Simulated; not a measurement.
# Which axis? Three views of BaC₆

BaC₆, hexagonal, space group P6₃/mmc (No. 194), a = 4.330 Å and c = 10.700 Å. Cell and atoms were relaxed with PBE.

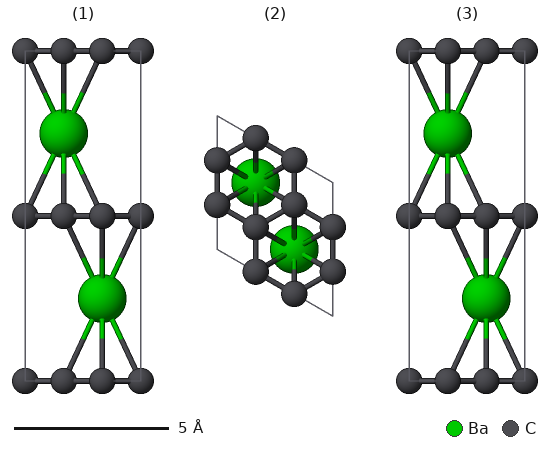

## Read from the plot

1. Which panel looks down c?

## Answers

1. Panel (2). Down c the outline of a hexagonal cell is a rhombus with angles of 60° and 120°, 4.33 Å on a side. The other two show rectangles of 3.75 by 10.70 Å, since a and b make an angle of 120° and so one of them is seen foreshortened.

Atoms that lie behind one another merge in such a view: the 32 balls drawn show at 14 places down a, 14 places down b and 12 places down c.

Run time: 2.2 min on 1 thread of Intel Xeon 6975P-C (Granite Rapids), shared host (cell relaxation, PBE, BaC6, 14 atoms, k-mesh 10×10×4, cutoff 420 eV).
